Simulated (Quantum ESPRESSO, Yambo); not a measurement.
# Quasiparticle gap of CsI (Pm-3m) in Yambo, part 3 of 3

How does a plane-wave GW calculation on CsI (Pm-3m) run from the first input to the gap?

Quantum ESPRESSO 7.5 and Yambo 5.3.0; PBE and many-body steps on it, plane waves. Known limits of the many-body steps: not at the basis limit; no spin-orbit coupling.

So far. Step 3 (Bands along the symmetry lines): The gap is 3.887 eV, as in the run before at this level. Step 4 (Empty states on the mesh, 4×4×4 mesh, 414 bands): On this mesh the gap is 3.887 eV.

**6. Screening and self-energy, 4×4×4 mesh, 179 bands, screening to 156.5 eV**

G0W0 replaces the xc potential by the self-energy, built once from these orbitals. Only a window of levels is corrected, while the sums run over the empty bands that the input names.

This step: G0W0 on PBE, plane waves, norm-conserving pseudopotentials.

The input, gw2.in:

```
HF_and_locXC
gw0
dyson
ppa
em1d
rim_cut
RandQpts= 1000000
RandGvec= 1 RL
EXXRLvcs= 76 Ry
VXCRLvcs= 304 Ry
Chimod= "HARTREE"
% BndsRnXp
 1 | 179 |
%
NGsBlkXp= 11.5 Ry
% LongDrXp
 1 | 1 | 1 |
%
% GbndRnge
 1 | 179 |
%
DysSolver= "n"
ExtendOut
PPAPntXp= 27.21138 eV
% QPkrange
 6 | 6 | 16 | 19 |
 1 | 1 | 16 | 19 |
%
```

Run with:

```bash
> OMP_NUM_THREADS=1 mpirun -n 4 yambo -F gw2.in -J gw2 -C gw2 > gw2.log
```

The log of the run:

```text
 Yambo, version 5.3.0

 [02] CORE Variables Setup
 =========================

  [... cell, symmetries and grids as in the set-up ...]

  [02.05] Energies & Occupations
  ==============================

  [X] === General ===
  [X] Electronic Temperature                        :  0.000000  0.000000 [eV K]
  [X] Bosonic    Temperature                        :  0.000000  0.000000 [eV K]
  [X] Finite Temperature mode                       : no
  [X] El. density                                   :  0.35700E+24 [cm-3]
  [X] Fermi Level                                   :  4.500338 [eV]

  [X] === Gaps and Widths ===
  [X] Conduction Band Min                           :  3.887360 [eV]
  [X] Valence Band Max                              :  0.000000 [eV]
  [X] Filled Bands                                  :  17
  [X] Empty Bands                                   :    18   414
  [X] Direct Gap                                    :  3.972814 [eV]
  [X] Direct Gap localized at k                     :  1
  [X] Indirect Gap                                  :  3.887360 [eV]
  [X] Indirect Gap between kpts                     :   6   1
  [X] Last valence band width                       :  1.295029 [eV]
  [X] 1st conduction band width                     :  3.311567 [eV]

 [03] Transferred momenta grid and indexing
 ==========================================

 IBZ Q-points                                      :  10
 BZ  Q-points                                      :   64

 K/Q-points units:
 rlu = crystal or reduced units; cc = cartesian coordinates; iku = interal k-units

 Q [ 1]         [rlu]:  0.000000  0.000000  0.000000
 Q [ 2]         [rlu]:  0.000000  0.000000  0.250000
 Q [ 3]         [rlu]:  0.000000  0.000000 -0.500000
 Q [ 4]         [rlu]:  0.000000  0.250000  0.250000
 Q [ 5]         [rlu]:  0.000000  0.250000 -0.500000
 Q [ 6]         [rlu]:  0.000000 -0.500000 -0.500000
 Q [ 7]         [rlu]:  0.250000  0.250000  0.250000
 Q [ 8]         [rlu]:  0.250000  0.250000 -0.500000
 Q [ 9]         [rlu]:  0.250000 -0.500000 -0.500000
 Q [10]         [rlu]: -0.500000 -0.500000 -0.500000

 [04] Coloumb potential Random Integration (RIM)
 ===============================================

  [04.01] RIM initialization
  ==========================

  * Diagonal components only detected *

  8 x (sBL volume)        :  0.048244 [a.u.]
  sBZ random points       :  1000000
  Points outside the sBZ  :   7992674
  RL volume               :  0.385954 [a.u.]
  Integrated volume       :  0.386308 [a.u.]

  [04.02] RIM integrals
  =====================

  Gamma point sphere radius             :  0.066034 [a.u.]
  Points outside the sphere             :   799758
  [Int_sBZ(q=0) 1/q^2]*(Vol_sBZ)^(-1/3) =:  7.677921
                                 should be <:  7.795600

  Summary of Coulomb integrals for non-metallic bands |Q|[au] RIM/Bare

  Q [1] 0.100000E-4 0.984904 * Q [2] 0.182020 1.050352
  Q [4] 0.257415 1.048056 * Q [7] 0.315267 1.034451
  Q [3] 0.364040 1.019613 * Q [5] 0.407009 1.017752
  Q [8] 0.445856 1.015471 * Q [6] 0.514830 1.012155
  Q [9] 0.546059 1.010963 * Q [10] 0.630535 1.008585

 [WARNING] [Xp] User bands 1-179 break level degeneracy

 [05] Dipoles
 ============

  [05.01] Setup: observables and procedures
  =========================================

  [WARNING] [x,Vnl] slows the Dipoles computation. To neglect it rename the ns.kb_pp file

 [06] Dynamic Dielectric Matrix (PPA)
 ====================================

 [WR./gw2//ndb.pp]---------------------------------------------------------------
  Brillouin Zone Q/K grids (IBZ/BZ)                :   10   64   10   64
  RL vectors                                       :   8829 [WF]
  Coulomb cutoff potential                         : none
  Electronic Temperature                           :  0.000000 [K]
  Bosonic    Temperature                           :  0.000000 [K]
  PPA    diel. fun.  energies                      : Perdew, Burke & Ernzerhof(X)+Perdew, Burke & Ernzerhof(C)
  wavefunctions                                    : Perdew, Burke & Ernzerhof(X)+Perdew, Burke & Ernzerhof(C)
  Global Gauge                                     : length
  X matrix size                                    :   485
  X band range                                     :    1  179
  X e/h energy range                               : -1.000000 -1.000000 [eV]
  X Time ordering                                  : R
  X Hxc Kernel                                     : HARTREE
  X Drude frequency                                :  0.000000  0.000000
  X poles                                          :  100.0000 [o/o]
  RL vectors in the sum                            :   8829
  [r,Vnl] included                                 : yes
  Field direction                                  :  0.577350E-5  0.577350E-5  0.577350E-5
  BZ energy Double Grid                            : no
  BZ energy DbGd points                            : 0
  BZ Q point size factor                           : -1.000000
  X Optical Averaged directions                    : none

 [07] Local Exchange-Correlation + Non-Local Fock
 ================================================

 [VXC] Plane waves :   57555
 [EXS] Plane waves :   7153

 QP @ state[ 1 ] K range:  1  1
 QP @ state[ 1 ] b range:  16  19
 QP @ state[ 2 ] K range:   6   6
 QP @ state[ 2 ] b range:  16  19

 [xc] Functional : Perdew, Burke & Ernzerhof(X)+Perdew, Burke & Ernzerhof(C)
 [xc] LIBXC used to calculate xc functional
  PP Number of Atomic Species                      :  2
  NLCC RL compoments                               :   57555
  PP Number of Atomic Species                      :  2
  NLCC RL compoments                               :   57555

 [xc] E_xc :  -25.08192 [Ha]
      E_xc :  -50.16385 [Ry]

  Local XC kind (lXC) : Perdew, Burke & Ernzerhof(X)+Perdew, Burke & Ernzerhof(C)
  Non-Local XC kind (nlXC) : Hartree-Fock

  Corrections @ K [1] :  [eV]
 <16|nlXC|16> = -16.09342 -0.89392E-17 <16|lXC|16> = -13.12568  0.47204E-16
 <17|nlXC|17> = -16.09342 -0.92366E-17 <17|lXC|17> = -13.12568 -0.18882E-15
 <18|nlXC|18> = -3.927436  0.95271E-18 <18|lXC|18> = -7.598691  0.18882E-15
 <19|nlXC|19> = -3.361523 -0.96525E-18 <19|lXC|19> = -7.045201  0.23602E-16

  Corrections @ K [6] :  [eV]
 <16|nlXC|16> = -15.58557 -0.83657E-17 <16|lXC|16> = -12.30861  0.12981E-15
 <17|nlXC|17> = -16.17147  0.15462E-16 <17|lXC|17> = -13.22670  0.37763E-15
 <18|nlXC|18> = -3.298994  0.35117E-18 <18|lXC|18> = -6.996225 -0.23602E-16
 <19|nlXC|19> = -4.113268 -0.44432E-18 <19|lXC|19> = -7.987630 -0.59005E-17

 [08] Dyson equation: Newton solver
 ==================================

  [08.01] G0W0 (W PPA)
  ====================

  [  GW  ] Bands range     :    1  179
  [GW/PPA] G damping       :  0.100000 [eV]

  QP @ state[ 1 ] K range:  1  1
  QP @ state[ 1 ] b range:  16  19
  QP @ state[ 2 ] K range:   6   6
  QP @ state[ 2 ] b range:  16  19

   Sc/G bands                                       :    1  179
   Sc/G damping                                     :  0.100000 ev
   Sc bands terminator                              : no
   Sx RL components                                 :   7153

   QP @ state[ 1 ] K range                          :  1  1
   QP @ state[ 1 ] b range                          :  16  19
   QP @ state[ 2 ] K range                          :   6   6
   QP @ state[ 2 ] b range                          :  16  19
   GF energies kind                                 : Perdew, Burke & Ernzerhof(X)+Perdew, Burke & Ernzerhof(C)
   GF WF`s kind                                     : Perdew, Burke & Ernzerhof(X)+Perdew, Burke & Ernzerhof(C)
   Xs energies kind                                 : Perdew, Burke & Ernzerhof(X)+Perdew, Burke & Ernzerhof(C)
   Xs WF`s kind                                     : Perdew, Burke & Ernzerhof(X)+Perdew, Burke & Ernzerhof(C)

 [11] Game Over & Game summary
```

Numbers from this step:

```
G0W0 gap on the points computed              : 5.676 eV
starting gap on the mesh                     : 3.887 eV
k of the valence top                         : 0, -0.5, -0.5
k of the conduction bottom                   : 0, 0, 0
least direct G0W0 gap on the computed points : 5.776 eV
Z at the valence top                         : 0.8177
Z at the conduction bottom                   : 0.8558
```

The gap on the mesh goes from 3.89 eV to 5.68 eV, a correction of +1.79 eV.

Limits: finite bands, cutoff and mesh; no spin-orbit coupling. v1 is the top filled band, c1 the lowest empty one. Levels before and after the correction, in eV, zero at the valence-band top of each column:

```tsv
	conduction bottom	valence top
Kohn-Sham	3.89	0.00
G0W0	5.68	0.00
```

```tsv
	level	energy (eV)
Kohn-Sham	Γ v2-v1	-0.085
Kohn-Sham	Γ c1	3.887
Kohn-Sham	Γ c2	4.208
Kohn-Sham	(0 -0.5 -0.5) v2	-0.852
Kohn-Sham	(0 -0.5 -0.5) v1	0.000
Kohn-Sham	(0 -0.5 -0.5) c1	4.270
Kohn-Sham	(0 -0.5 -0.5) c2	4.944
G0W0	Γ v2-v1	-0.100
G0W0	Γ c1	5.676
G0W0	Γ c2	6.064
G0W0	(0 -0.5 -0.5) v2	-0.999
G0W0	(0 -0.5 -0.5) v1	0.000
G0W0	(0 -0.5 -0.5) c1	6.102
G0W0	(0 -0.5 -0.5) c2	6.904
```

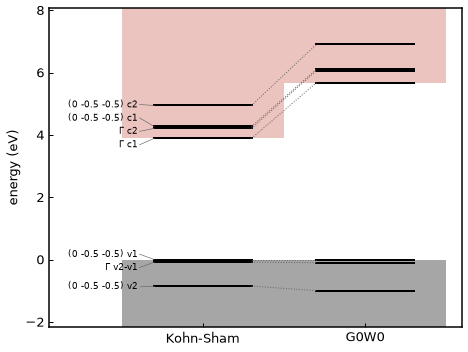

Levels before and after the correction. Shaded: valence and conduction bands.

**7. Where the time went**

Times are wall times on the hardware named with each run, good to a factor of about two.

```tsv
step	time	memory (GiB)
ground state	7.7 s	0.33
bands along the symmetry lines	10 s	0.3
empty states on the mesh	2.6 min	1.3
```

**8. Outcome**

* PBE gap: 3.89 eV, indirect
* G0W0 gap on the mesh: 5.68 eV
* GW settings: 4×4×4 mesh, 179 bands, screening to 156.5 eV, Godby-Needs plasmon pole
* known limits: not at the basis limit; no spin-orbit coupling

G0W0 moves the gap on the mesh from 3.89 eV to 5.68 eV (+1.79 eV), with Z of 0.82 and 0.86 at the edges. Only 2 of the mesh's irreducible points were corrected, so a valley elsewhere could overtake. The dearest step here is «screening and self-energy». Bands and cutoff are finite, so the gap is not at the basis limit. The miss can reach some tenths of an eV and take either sign; the mesh is an error of its own. In the G0W0 run levels were corrected at 2 k points alone, so a gap called «on the mesh» is the least over those, and an edge elsewhere would be missed. The many-body steps are scalar-relativistic: spin-orbit coupling is not in them.

[Paths, hosts, dates, memory and timing lines, banners, echoed tables and standing remarks are left out of the program output.]

[Logs are printed without paths, hosts, clocks, repeated set-up lines and the standing remarks that a program may print on its own settings, such as how far it seeks lower states.]

[Runs of the session that timed out or met a known fault of the program may be left out.]

[Hosts, paths, dates, database ids (printed as entryN), source tags and the programs' standing remarks are cut or masked in the printed files.]
